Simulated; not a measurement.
# Sensitivity of the G0W0 gap of LiGeN (P6_3mc)

Aim: change settings of a G0W0 run on LiGeN (P6_3mc) and see what moves.

Main program and level: unnamed code; G0W0 on PBE, plane waves, PAW; PAW set soft_1.

### Step 1. The structure

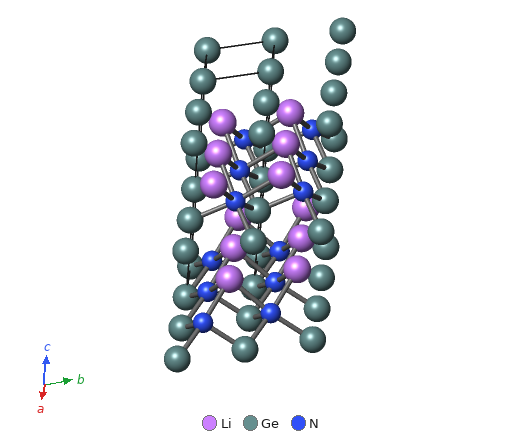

The cell as given, slightly off an axis (lithium purple, germanium teal, nitrogen blue). 3×2×1 cells are drawn. Bonds to atoms that aren't drawn are left out. Some periodic images of atoms are drawn too.

The cell and positions are those that the Materials Project relaxed with its own functionals (PBE, PBE+U or r2SCAN), kept fixed.

### Step 2. The base run: 6×6×2 mesh, 168 empty bands, screening to 100 eV, PAW set soft_1 files

Now the one-shot GW correction: screening in the RPA, then the self-energy of the levels asked for. This step takes PAW set soft_1 files.

Contents of input.yaml:

```yaml
crystal:
  lattice:
    - [3.0124085355, 0.0, 0.0]
    - [-1.5062042677, 2.6088223183, 0.0]
    - [0.0, 0.0, 9.419459]
  atoms:
    - { symbol: Li, position: [0.66666667, 0.33333333, 0.743392] }
    - { symbol: Li, position: [0.33333333, 0.66666667, 0.243392] }
    - { symbol: Ge, position: [0.0, 0.0, 0.498023] }
    - { symbol: Ge, position: [0.0, 0.0, 0.998023] }
    - { symbol: "N", position: [0.33333333, 0.66666667, 0.603223] }
    - { symbol: "N", position: [0.66666667, 0.33333333, 0.103223] }
kpoints:
  mp_grid: { grid: [6, 6, 2] }
hamiltonian:
  xc: pbe
  pseudopotentials: { kind: paw, paw: { folder: soft_1 } }
scf:
  occupations: { method: fixed }
gw:
  n_empty_bands: 168
  ecut_chi: 100
  qp_bands: [v2, c2]
  qp_kpoints: band_edges
  screening: { model: contour_deformation }
```

Launch:

```sh
dft run input.yaml --threads 2 --pin off --max-ram 92160MiB --backend cuda --events-out ev --progress --plain --runs-dir out --devices 1 --max-vram 13GiB
```

Numbers of over 12 decimals in the logs are rounded to 6 here.

The log of the run:

```text
GPUs: using 1 of 1 available (devices: 1).
Engine: dft, x86_64-unknown-linux-gnu
Pseudopotentials: kind: paw
Pseudopotential: Li, paw, valence charge 3, recommended cutoff 420 eV (normal), soft_1/Li.paw
Pseudopotential: Ge, paw, valence charge 14, recommended cutoff 420 eV (normal), soft_1/Ge.paw
Pseudopotential: N, paw, valence charge 5, recommended cutoff 420 eV (normal), soft_1/N.paw
Functional definition: PBE
  parameter kappa = 0.804
  parameter beta = 0.066725
  exchange = pbe_x(kappa = kappa, mu = beta*pi^2/3)
  correlation = pbe_c(beta = beta)
device memory: the entry about to start is reckoned to put 0.8 GiB on a device that reports 42.8 GiB free (of which the cap on the GPU budget leaves the run 13.0 GiB)
GPU FFT provider: cuFFT
GPU libraries: cuBLAS 13.8.2, cuFFT 12.4.0, cuSOLVER 12.3.4
Crystal: 6 atoms, lattice volume = 74.026 Å³
Basis set: ecut = 420 eV, 1399 PW (Γ)
Bands: 28, of which v1, the nominal top of the filled ones, is band 22 counted from 1 (21 counted from 0)
Symmetry: 12 space group operations
Space group: P63mc (ITA 186), of the structure as read, at distance tolerance 4.2e-5 Å
k-points: 14 of 72
Non-local potential: Li, projectors of the file, l = 0: 3, l = 1: 2, l = 2: 1
Non-local potential: Ge, projectors of the file, l = 0: 2, l = 1: 2, l = 2: 3, l = 3: 1
Non-local potential: N, projectors of the file, l = 0: 2, l = 1: 2, l = 2: 1
PAW form: soft (Blöchl's): semilocal exchange-correlation on the pseudo side does not see the compensation charge
PAW one-centre angular grid: Li, 110 points (default); XC on 96 Gauss nodes
PAW one-centre angular grid: Ge, 590 points (default); XC on 64 Gauss nodes
PAW one-centre angular grid: N, 110 points (default); XC on 64 Gauss nodes
Initial density: superposition of atomic densities (chi_scale 0.1, normalization cell, long waves kept (reshape's long-wave potential 0.12 eV rms))
Initial wavefunctions: pseudopotential atomic-orbital guess
GPU buffer pool allocated for 36864 grid points (all kernels)
GPU transforms: local potential and band sums: pruned to the plane-wave sphere, on 24×24×64
Functional: x = pbe(κ = 0.804, μ = 0.219515), c = pbe(β = 0.066725)
SCF iter   1: F=—  HF=-9769.977535 eV  |F-HF|=—  |Δ(HF+E_count)|=         —  Δρ=6.83e-2  dr2=3.07e0  ethr=3.10e-3  ⟨swp⟩=4.0  Hψ=1438  notcnv=0  defer=33
preconditioner: auto → Resta (q_TF=auto, 2.502 Å⁻¹)  ε∞=2.8  [insulator: Δε(μ)=1.650 eV  Ē_g=20.311 eV  n_scr=24 (ndim 8)  ℏωp=27.3 eV  f_vac=0.000  ε∞_Penn≈2.8]
SCF iter   2: F=—  HF=-9769.208222 eV  |F-HF|=—  |Δ(HF+E_count)|=   7.69e-1  Δρ=3.31e-2  dr2=5.44e-1  ethr=3.10e-3  ⟨swp⟩=2.0  Hψ=652  notcnv=0  defer=52
SCF iter   3: F=—  HF=-9769.110578 eV  |F-HF|=—  |Δ(HF+E_count)|=   9.76e-2  Δρ=1.42e-2  dr2=1.21e-1  ethr=1.24e-3  ⟨swp⟩=2.1  Hψ=482  notcnv=0  defer=55
[...]
E_xc         = -280.879534
  E_vxc        = -305.082537  (∫ρ·V_xc dr)
  E_paw        = -4331.039587  (= ΣΔE_a)
  E_vpaw       = -658.828167  (= ΣTr[D̂ρ^β])
  E_aug_tail   = 0.002326  (compensation charges beyond the density's cutoff)
  E_ewald      = -3167.999191
  E_smearing   = -0.000000  (= −TS)
  E_closure    = 0.000000  (closes the sum)
  Σ components = -9769.099719   (vs F -9769.099719, Δ=0.00e0)
--- Band table (eV; the first three rows and the last of 14) ---
  k-point 0: bands = [... 18 lower, 6.4820, 6.4833, 6.4833, 7.3003, 10.1465, 11.1052, 14.7704, 15.1786, ... 2 higher]
  k-point 1: bands = [... 18 lower, 6.4827, 6.4827, 6.4827, 6.4827, 10.7690, 10.7690, 14.9735, 14.9735, ... 2 higher]
  k-point 2: bands = [... 18 lower, 5.5700, 6.0101, 6.0361, 7.5131, 11.2091, 12.3259, 13.5923, 13.8388, ... 2 higher]
  k-point 13: bands = [... 18 lower, 4.4853, 4.4853, 6.8044, 6.8044, 10.0211, 10.0211, 12.0109, 12.0109, ... 2 higher]
--- G₀W₀: contour deformation, 7 samples at zero and on the imaginary axis and 1 off it, 72 q-points, 168 empty bands' worth ---
  eigenvalues of the whole cell's RPA ε∞ on this k-mesh (on a slab, of 1 + 4πα/V) = 5.7997, 8.5908, 8.5908; static W/v taken at q = 0 is 0.128761
  bands read: the sum over 190 bands ends inside a degenerate multiplet in 1 slot, whose members it reads at an even weight; the widest, k=1: bands 189 to 192 (counted from 1) at 2/4 each
  gw.qp_kpoints: band_edges: 12 of 14 stored k-points solved, in 1 pass; an edge of the gap read off the rows below is read off those points alone
    valence top: of the k-points left out ik 5 came nearest to being solved in a further pass, in band 21 (counted from 1, as in the quasiparticle table): it holds the edge there only if its correction is more favourable than any solved in that band by at least 0.599 eV; those differ by 0.383 eV
    conduction bottom: of the k-points left out ik 11 came nearest to being solved in a further pass, in band 24 (counted from 1, as in the quasiparticle table): it holds the edge there only if its correction is more favourable than any solved in that band by at least 1.213 eV; those differ by 0.473 eV
    ik  band        ε_KS         Σx   Σc(E_QP)       V_xc       Z   E_QP_lin       E_QP  E_QP is
     0    21      6.4833   -21.5983     3.0635   -18.3506  0.7386     6.2985     6.2991  root
     0    22      7.3003   -18.4841     2.5383   -15.6312  0.7360     6.9838     6.9857  root
     0    23     10.1465    -9.7921    -3.9598   -14.2555  0.7816    10.6534    10.6501  root
     0    24     11.1052   -10.2162    -4.4352   -15.3413  0.7727    11.8030    11.7951  root
     1    21      6.4827   -21.5990     3.0631   -18.3522  0.7385     6.2984     6.2990  root
     1    22      6.4827   -21.5990     3.0631   -18.3522  0.7385     6.2984     6.2990  root
     1    23     10.7690   -10.3579    -4.2004   -15.1913  0.7738    11.4082    11.4020  root
     1    24     10.7690   -10.3579    -4.2004   -15.1913  0.7738    11.4082    11.4020  root
[...]
13    21      6.8044   -15.8717     1.6060   -13.7431  0.7565     6.2765     6.2818  root
    13    22      6.8044   -15.8717     1.6060   -13.7431  0.7565     6.2765     6.2818  root
    13    23     10.0211    -8.6289    -3.5593   -12.4793  0.7725    10.3134    10.3121  root
    13    24     10.0211    -8.6289    -3.5593   -12.4793  0.7725    10.3134    10.3121  root
[key lines of the parts left out:]
SCF converged after 8 iterations
Free energy (F): -9769.099719 eV
Fermi energy:    7.578000 eV
```

Wall time 22 s (1 × NVIDIA H100 80GB HBM3 (shared by 6 runs) with 2 threads of AMD EPYC 7R13 (Zen 3), shared host); peak memory 1.2 GiB; 32 s of CPU time.

This step gave:

* bands summed: 190
* RPA ε∞ on this mesh (eigenvalues): 5.800, 8.591, 8.591
* plane waves in the screening matrix: 177
* q-points in the mesh: 72
* G0W0 gap on the mesh: 2.069 eV
* k of the valence top: 0.1667, 0.1667, 0
* k of the conduction bottom: 0, -0.5, 0
* starting gap on the mesh: 1.467 eV
* Z at the valence top: 0.7442
* Z at the conduction bottom: 0.7758
* least direct G0W0 gap on the computed points: 3.244 eV

The gap on the mesh goes from 1.47 eV to 2.07 eV, a correction of +0.60 eV. Between the two edge states, bare exchange in place of the xc potential would open the gap by 6.01 eV, and correlation takes back 5.41 eV.

### Step 3. Variant: larger pair-density box

input.yaml: that of step 2 with these lines changed.

```diff
@@ -25 +25,2 @@
   screening: { model: contour_deformation }
+  ecutfock_ratio: 2
```

The log of the run:

```text
GPUs: using 1 of 1 available (devices: 1).
[...]
GPU FFT provider: cuFFT
GPU libraries: cuBLAS 13.8.2, cuFFT 12.4.0, cuSOLVER 12.3.4
Crystal: 6 atoms, lattice volume = 74.026 Å³
Basis set: ecut = 420 eV, 1399 PW (Γ)
Bands: 28, of which v1, the nominal top of the filled ones, is band 22 counted from 1 (21 counted from 0)
Symmetry: 12 space group operations
[...]
k-points: 14 of 72
[...]
GPU buffer pool allocated for 36864 grid points (all kernels)
[...]
SCF iter   1: F=—  HF=-9769.977535 eV  |F-HF|=—  |Δ(HF+E_count)|=         —  Δρ=6.83e-2  dr2=3.07e0  ethr=3.10e-3  ⟨swp⟩=4.0  Hψ=1438  notcnv=0  defer=33
[...]
SCF iter   8: F=-9769.099719 eV  HF=-9769.099719 eV  |F-HF|=4.58e-8  |Δ(HF+E_count)|=   2.17e-6  Δρ=7.52e-6  dr2=3.68e-8  ethr=2.27e-10  ⟨swp⟩=6.4  Hψ=1450  notcnv=0
SCF 1 converged in 8 iterations: F = -9769.099719 eV  dr2 = 3.68e-8
[...]
NSCF: frozen V_eff on 14 k-points, pencils in batches of 32, up to order 112
[...]
NSCF: frozen V_eff on 14 k-points
G₀W₀ screening: q 1/14
[... further progress lines ...]
SCF converged after 8 iterations
Free energy (F): -9769.099719 eV
[...]
Internal energy: -9769.099719 eV  (E = F + TS)
E sigma→0 (E₀):  -9769.099719 eV
Fermi energy:    7.578000 eV
[...]
--- Band table (eV; the first three rows and the last of 14) ---
  k-point 0: bands = [... 18 lower, 6.4820, 6.4833, 6.4833, 7.3003, 10.1465, 11.1052, 14.7704, 15.1786, ... 2 higher]
  k-point 1: bands = [... 18 lower, 6.4827, 6.4827, 6.4827, 6.4827, 10.7690, 10.7690, 14.9735, 14.9735, ... 2 higher]
  k-point 2: bands = [... 18 lower, 5.5700, 6.0101, 6.0361, 7.5131, 11.2091, 12.3259, 13.5923, 13.8388, ... 2 higher]
  k-point 13: bands = [... 18 lower, 4.4853, 4.4853, 6.8044, 6.8044, 10.0211, 10.0211, 12.0109, 12.0109, ... 2 higher]
[...]
0    21      6.4833   -21.5983     3.0635   -18.3506  0.7386     6.2985     6.2991  root
     0    22      7.3003   -18.4841     2.5383   -15.6312  0.7360     6.9838     6.9857  root
     0    23     10.1465    -9.7921    -3.9598   -14.2555  0.7816    10.6534    10.6501  root
     0    24     11.1052   -10.2162    -4.4352   -15.3413  0.7727    11.8030    11.7951  root
     1    21      6.4827   -21.5990     3.0631   -18.3522  0.7385     6.2984     6.2990  root
     1    22      6.4827   -21.5990     3.0631   -18.3522  0.7385     6.2984     6.2990  root
     1    23     10.7690   -10.3579    -4.2004   -15.1913  0.7738    11.4082    11.4020  root
     1    24     10.7690   -10.3579    -4.2004   -15.1913  0.7738    11.4082    11.4020  root
[...]
13    21      6.8044   -15.8717     1.6060   -13.7431  0.7565     6.2765     6.2818  root
    13    22      6.8044   -15.8717     1.6060   -13.7431  0.7565     6.2765     6.2818  root
    13    23     10.0211    -8.6289    -3.5593   -12.4793  0.7725    10.3134    10.3121  root
    13    24     10.0211    -8.6289    -3.5593   -12.4793  0.7725    10.3134    10.3121  root
```

Run time: 20 s. Hardware: 1 × NVIDIA H100 80GB HBM3 (shared by 6 runs) with 2 threads; peak memory 1.2 GiB.

The G0W0 gap on the mesh is 2.069 eV.

Against the base:

| setting | base | variant |
| --- | --- | --- |
| ecutfock ratio | - | 2 |

```
                                    quantity  variant   base
                    starting gap on the mesh    1.467  1.467
                        G0W0 gap on the mesh    2.069  2.069
least direct G0W0 gap on the computed points    3.244  3.244
                        Z at the valence top    0.744  0.744
                  Z at the conduction bottom    0.776  0.776
```

### Step 4. Variant: coarser q mesh

input.yaml: that of step 3 with these lines changed.

```diff
@@ -25,2 +25,2 @@
   screening: { model: contour_deformation }
-  ecutfock_ratio: 2
+  q_mesh: [3, 3, 1]
```

The log of the run:

```text
GPUs: using 1 of 1 available (devices: 1).
[...]
GPU FFT provider: cuFFT
GPU libraries: cuBLAS 13.8.2, cuFFT 12.4.0, cuSOLVER 12.3.4
Crystal: 6 atoms, lattice volume = 74.026 Å³
Basis set: ecut = 420 eV, 1399 PW (Γ)
Bands: 28, of which v1, the nominal top of the filled ones, is band 22 counted from 1 (21 counted from 0)
Symmetry: 12 space group operations
[...]
k-points: 14 of 72
[...]
GPU buffer pool allocated for 36864 grid points (all kernels)
[...]
SCF iter   1: F=—  HF=-9769.977535 eV  |F-HF|=—  |Δ(HF+E_count)|=         —  Δρ=6.83e-2  dr2=3.07e0  ethr=3.10e-3  ⟨swp⟩=4.0  Hψ=1438  notcnv=0  defer=33
[...]
SCF iter   8: F=-9769.099719 eV  HF=-9769.099719 eV  |F-HF|=4.58e-8  |Δ(HF+E_count)|=   2.17e-6  Δρ=7.52e-6  dr2=3.68e-8  ethr=2.27e-10  ⟨swp⟩=6.4  Hψ=1450  notcnv=0
SCF 1 converged in 8 iterations: F = -9769.099719 eV  dr2 = 3.68e-8
[...]
G₀W₀ screening: q 1/3
[... further progress lines ...]
SCF converged after 8 iterations
Free energy (F): -9769.099719 eV
[...]
Internal energy: -9769.099719 eV  (E = F + TS)
E sigma→0 (E₀):  -9769.099719 eV
Fermi energy:    7.578000 eV
[...]
--- Band table (eV; the first three rows and the last of 14) ---
  k-point 0: bands = [... 18 lower, 6.4820, 6.4833, 6.4833, 7.3003, 10.1465, 11.1052, 14.7704, 15.1786, ... 2 higher]
  k-point 1: bands = [... 18 lower, 6.4827, 6.4827, 6.4827, 6.4827, 10.7690, 10.7690, 14.9735, 14.9735, ... 2 higher]
  k-point 2: bands = [... 18 lower, 5.5700, 6.0101, 6.0361, 7.5131, 11.2091, 12.3259, 13.5923, 13.8388, ... 2 higher]
  k-point 13: bands = [... 18 lower, 4.4853, 4.4853, 6.8044, 6.8044, 10.0211, 10.0211, 12.0109, 12.0109, ... 2 higher]
[...]
0    21      6.4833   -22.2335     3.5991   -18.3506  0.7275     6.1978     6.1995  root
     0    22      7.3003   -18.7743     2.7884   -15.6312  0.7313     6.9429     6.9455  root
     0    23     10.1465    -9.2572    -4.4694   -14.2555  0.7683    10.6803    10.6754  root
     0    24     11.1052    -9.7634    -4.8671   -15.3413  0.7580    11.8280    11.8160  root
     1    21      6.4827   -22.2194     3.5871   -18.3522  0.7279     6.2010     6.2025  root
     1    22      6.4827   -22.2194     3.5871   -18.3522  0.7279     6.2010     6.2025  root
     1    23     10.7690    -9.9107    -4.6260   -15.1913  0.7620    11.4318    11.4236  root
     1    24     10.7690    -9.9107    -4.6260   -15.1913  0.7620    11.4318    11.4236  root
[...]
13    21      6.8044   -16.2538     1.9632   -13.7431  0.7507     6.2507     6.2569  root
    13    22      6.8044   -16.2538     1.9632   -13.7431  0.7507     6.2507     6.2569  root
    13    23     10.0211    -8.2342    -3.9380   -12.4793  0.7632    10.3298    10.3282  root
    13    24     10.0211    -8.2342    -3.9380   -12.4793  0.7632    10.3298    10.3282  root
```

Elapsed: 13 s, on 1 × NVIDIA H100 80GB HBM3 (shared by 6 runs) with 2 threads; peak memory 1.1 GiB; 11 s of CPU time.

Against the base:

| setting | base | variant |
| --- | --- | --- |
| q mesh | - | [3, 3, 1] |

```csv
quantity,variant,base
starting gap on the mesh,1.467,1.467
G0W0 gap on the mesh,2.103,2.069
least direct G0W0 gap on the computed points,3.286,3.244
Z at the valence top,0.738,0.744
Z at the conduction bottom,0.766,0.776
```

### Step 5. What came out

```yaml
base: 2.07 eV, 22 s
larger_pair_density_box: 2.07 eV, 20 s
coarser_q_mesh: 2.10 eV, 13 s
```

Larger pair-density box: the gap moves by +0.00 eV. Coarser q mesh: the gap moves by +0.03 eV; such settings are too crude to quote. All runs here use a coarse mesh and modest cutoffs; they test settings and are not final values. The many-body steps are scalar-relativistic: spin-orbit coupling is not in them.

[Paths, hosts, dates, memory and timing lines, banners, echoed tables and standing remarks are left out of the program output.]

[Logs are printed without paths, hosts, clocks, repeated set-up lines and the standing remarks that a program may print on its own settings, such as how far it seeks lower states.]

[Runs of the session that timed out or met a known fault of the program may be left out.]

[Cells called generated may have been cut or substituted from an entry of the Crystallography Open Database or the Materials Project.]

[Hosts, paths, dates, database ids (printed as entryN), source tags and the programs' standing remarks are cut or masked in the printed files.]
